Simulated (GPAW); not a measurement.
# Dielectric function and optical constants of KCl (Sylvite), part 2 of 2

Aim: the dielectric function of KCl (Sylvite), and the optical constants that follow from it.

GPAW 26.7.0; DFT, PBE, plane-wave PAW (GPAW data sets), scalar-relativistic, RPA, optical limit.

So far. Step 2 (Ground state): There is a gap, 5.19 eV on this mesh (points off the mesh can give less), so no carriers' term is needed.

### 4. Dielectric function, RPA

Transitions between filled and empty bands, summed over the zone, give the optical response, so mesh, band count and broadening shape it.

The induced potential is part of this response.

This step: DFT, PBE, plane-wave PAW (GPAW data sets), scalar-relativistic, RPA, optical limit (GPAW 26.7.0).

Input file df.py:

```python
from gpaw.response.df import DielectricFunction

df = DielectricFunction('full.gpw', frequencies={'type': 'nonlinear', 'domega0': 0.03, 'omega2': 8},
                        ecut=50,
                        eta=0.15,
                        nbands=38,
                        txt='df.txt')
for direction in ['x', 'z']:
    df.get_dielectric_function(xc='RPA', direction=direction, filename=f'df_{direction}.csv')
```

Run with:

```
> OMP_NUM_THREADS=1 python df.py
```

Log:

```text
Using integrator: PointIntegrator
NonLinearFrequencyDescriptor(from 0.000 to 64.819 eV, 497 points)
Nonperiodic BCs:  [False False False]
Using integrator: PointIntegrator
NonLinearFrequencyDescriptor(from 0.000 to 64.819 eV, 497 points)
Nonperiodic BCs:  [False False False]

Calculating chi0 body with:
    Ground state adapter containing:
    Number of spins: 1
    Number of kpoints: 1000
    Number of irreducible kpoints: 47
    Number of completely occupied states: 8
    Number of partially occupied states: 8

    Linear response parametrization:
    q_c: [0.0, 0.0, 0.0]
    Number of frequency points: 497
    Planewave cutoff: 50.0
    Number of bands: 38
    Number of planewaves: 59
    Broadening (eta): 0.15

Integrating chi0 body.

Symmetries of q_c:
    Direct symmetries (Uq -> q): 48
    Indirect symmetries (TUq -> q): 0
In total 48 allowed symmetries.

47 groups of equivalent kpoints. 95.3% reduction.

Integral kind: spectral function

Calculating chi0 optical extensions with:
    Ground state adapter containing:
    Number of spins: 1
    Number of kpoints: 1000
    Number of irreducible kpoints: 47
    Number of completely occupied states: 8
    Number of partially occupied states: 8

    Linear response parametrization:
    Number of frequency points: 497
    Planewave cutoff: 50.0
    Number of bands: 38
    Number of planewaves: 59
    Broadening (eta): 0.15
Integrating chi0 head and wings.

Symmetries of q_c:
    Direct symmetries (Uq -> q): 48
    Indirect symmetries (TUq -> q): 0
In total 48 allowed symmetries.

47 groups of equivalent kpoints. 95.3% reduction.

Integral kind: spectral function wings
```

The job ended after 10 s (1 thread of Arm Neoverse V2, shared host; peak memory 0.28 GiB).

Numbers from this step:

| Property | Result |
| --- | --- |
| electronic dielectric constant ε∞, mean over x, y and z (by symmetry where fewer were run) | 2.167 |
| main peak of Im epsilon, first axis | 8.020 eV |

Some rows of df_x.csv (energy; Re and Im without local fields; Re and Im with them):

```text
0.000000, 2.571584, 0.000000, 2.167213, 0.000000
0.429336, 2.574664, 0.002161, 2.169389, 0.001528
0.878195, 2.584584, 0.004500, 2.176404, 0.003183
1.347938, 2.602716, 0.007139, 2.189235, 0.005055
1.840057, 2.631083, 0.010258, 2.209335, 0.007275
2.356191, 2.672776, 0.014154, 2.238941, 0.010066
2.898142, 2.732761, 0.019370, 2.281686, 0.013837
3.467895, 2.819671, 0.027027, 2.343996, 0.019462
4.067647, 2.950639, 0.040051, 2.438969, 0.029303
4.699832, 3.170015, 0.070931, 2.602172, 0.054059
5.367152, 3.598415, 0.322130, 2.931841, 0.275714
6.072622, 3.717400, 0.820726, 2.930711, 0.698710
6.819608, 4.253694, 1.434155, 3.144182, 1.013923
7.611886, 3.382667, 2.876359, 2.736171, 1.846027
8.453705, 1.770024, 2.547241, 1.492924, 1.899625
9.349861, 2.330920, 1.632256, 1.559555, 0.928740
10.305790, 1.249222, 3.846074, 2.157376, 2.006738
11.327680, -0.225126, 1.828822, 0.581505, 2.028680
12.422601, 0.729299, 0.871823, 0.579814, 0.796588
13.598673, 0.815771, 1.090136, 0.816353, 0.809917
```

Values under the direct gap are tails of Lorentzian lines. Im ε, E ∥ x or z against photon energy; read off at these points:

```tsv
photon energy (eV)	Im ε, E ∥ x or z
0.00	0
0.50	0.00178
1.00	0.00365
1.50	0.00571
2.00	0.00808
2.50	0.0110
3.00	0.0147
3.50	0.0199
4.00	0.0279
4.50	0.0429
5.00	0.0929
5.50	0.416
6.00	0.627
6.50	0.697
7.00	1.16
7.50	1.89
8.00	2.64
8.50	1.87
9.00	1.33
9.50	0.912
10.00	1.33
10.50	2.17
11.00	2.29
11.10	2.33
11.50	1.91
12.00	1.06
12.50	0.789
13.00	0.705
13.50	0.780
```

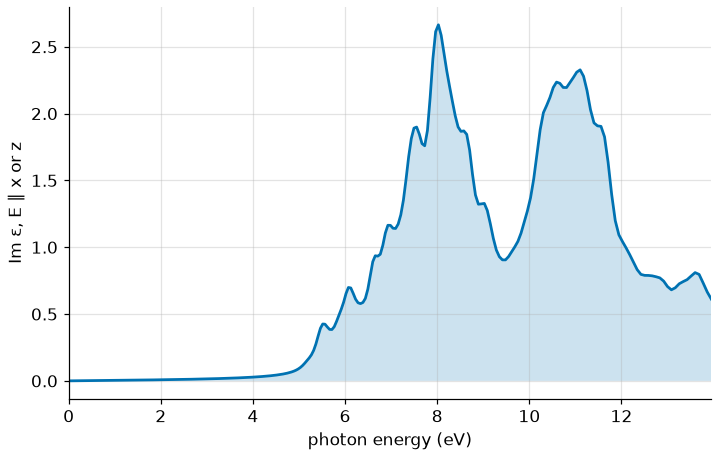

Im ε, E ∥ x or z against photon energy.

Re ε, E ∥ x or z against photon energy:

```tsv
photon energy (eV)	Re ε, E ∥ x or z
0	2.17
1	2.18
2	2.22
3	2.29
4	2.43
5	2.73
6	2.99
7	3.02
8	2.41
9	1.39
10	2.29
11	1.21
12	0.331
13	0.741
```

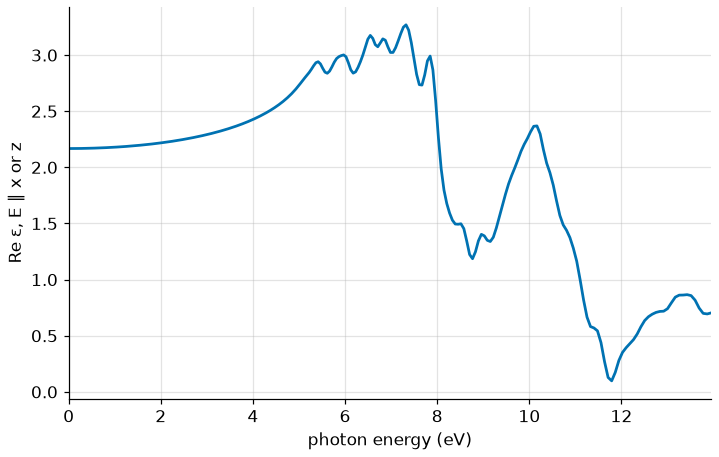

Re ε, E ∥ x or z against photon energy.

The reflectivity at normal incidence, E ∥ x or z has structure finer than the step of the table below, so its rows give means over 1 eV, whole bins alone (the curve runs from 0 to 14.0 eV). Peaks (eV: height): 8.0: 14.0, 11.7: 16.8.

Reflectivity at normal incidence, E ∥ x or z against photon energy; means over each step:

```tsv
photon energy (eV)	reflectivity at normal incidence, E ∥ x or z (%)
1	3.70
2	3.87
3	4.19
4	4.78
5	6.13
6	7.33
7	9.49
8	11.8
9	6.54
10	7.76
11	13.2
12	11.3
13	3.91
```

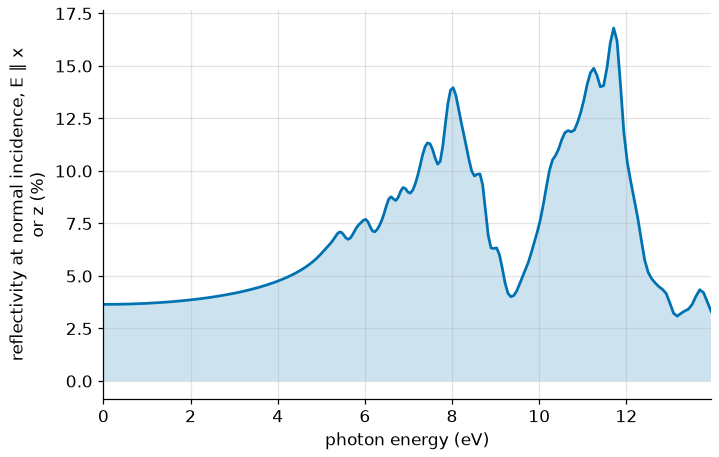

Reflectivity at normal incidence, E ∥ x or z against photon energy.

Table of refractive index n and extinction k by photon energy:

```tsv
photon energy (eV)	n	k
0	1.47	0
1	1.48	0.00124
2	1.49	0.00271
3	1.51	0.00485
4	1.56	0.00894
5	1.65	0.0281
6	1.74	0.180
7	1.77	0.327
8	1.73	0.764
9	1.29	0.515
10	1.57	0.423
11	1.38	0.832
12	0.848	0.623
13	0.939	0.376
```

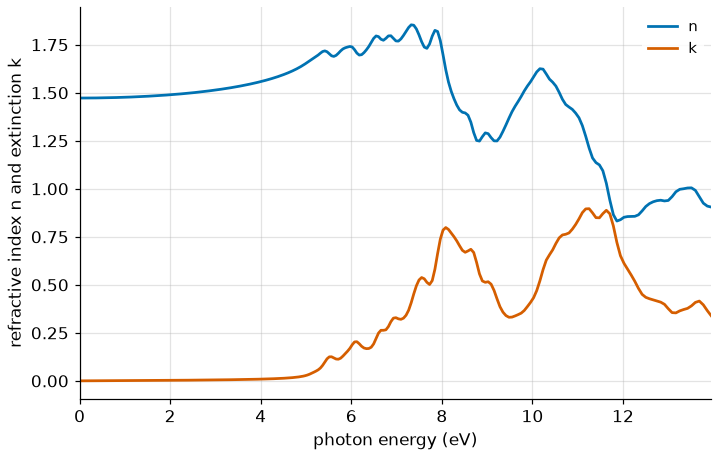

Refractive index n and extinction k, plotted against photon energy.

Values under the direct gap are tails of Lorentzian lines. Im ε, E ∥ x or z against photon energy; read off at these points:

```tsv
photon energy (eV)	without local fields	with local fields
0.00	0	0
0.50	0.00252	0.00178
1.00	0.00516	0.00365
1.50	0.00806	0.00571
2.00	0.0114	0.00808
2.50	0.0154	0.0110
3.00	0.0205	0.0147
3.50	0.0276	0.0199
4.00	0.0382	0.0279
4.50	0.0573	0.0429
5.00	0.116	0.0929
5.50	0.475	0.416
6.00	0.742	0.627
6.50	0.897	0.697
7.00	1.73	1.16
7.50	3.00	1.89
8.00	3.80	2.64
8.50	2.53	1.87
9.00	1.89	1.33
9.50	1.83	0.912
10.00	3.33	1.33
10.24	4.00	1.89
10.50	3.57	2.17
11.00	2.78	2.29
11.10	2.45	2.33
11.50	1.64	1.91
12.00	0.907	1.06
12.50	0.902	0.789
13.00	0.909	0.705
13.50	1.09	0.780
```

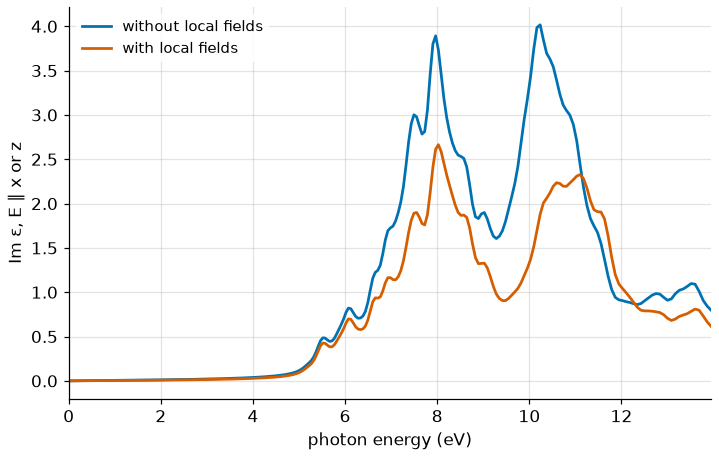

Im ε, E ∥ x or z, plotted against photon energy.

From ε follow the optical constants at some laser and lamp lines:

```tsv
wavelength (nm)	n	k	R (%)	1/α
1550	1.47	0.001	3.7	126 µm
800	1.48	0.002	3.8	32 µm
633	1.49	0.003	3.9	19 µm
450	1.51	0.004	4.1	8.5 µm
308	1.56	0.009	4.8	2.7 µm
248	1.65	0.028	6.1	704 nm
193	1.75	0.173	7.9	89 nm
```

Below the direct gap, k and the depth come from the tails of the Lorentzian lines, not from transitions.

Rows near the edge hang on the gap, which this functional as a rule makes too small, and phonon-assisted absorption is left out.

### 5. Results

- electronic dielectric constant ε∞, mean over x, y and z (by symmetry where fewer were run) (RPA): 2.17
- main peak of Im epsilon, first axis: 8.02 eV

**Reading.** At this level (PBE, RPA) KCl has ε∞ = 2.17 and n = 1.47 at 1550 nm, and Im ε peaks at 8.0 eV. On the mesh the gap is 5.19 eV and the least direct gap 5.19 eV. Local fields change the static value along x from 2.57 to 2.17 (-16 %). Distinct maxima of Im ε, read by a parabola through the highest points, lie at 7.53 eV (1.9), 8.02 eV (2.7), 11.09 eV (2.3) and 13.61 eV (0.81). Excitons and phonon-assisted transitions are missing; PBE gaps are as a rule too small, which pulls the onset down and ε∞ up. The sum runs over mesh points, so small or evenly spaced maxima can still be ripples of the mesh.

[Machine, clock and banner lines and Python warnings are left out of the logs.]

[Logs are printed without paths, hosts, clocks, repeated set-up lines and the standing remarks that a program may print on its own settings, such as how far it seeks lower states.]

[Hosts, paths, dates, database ids (printed as entryN), source tags and the programs' standing remarks are cut or masked in the printed files.]
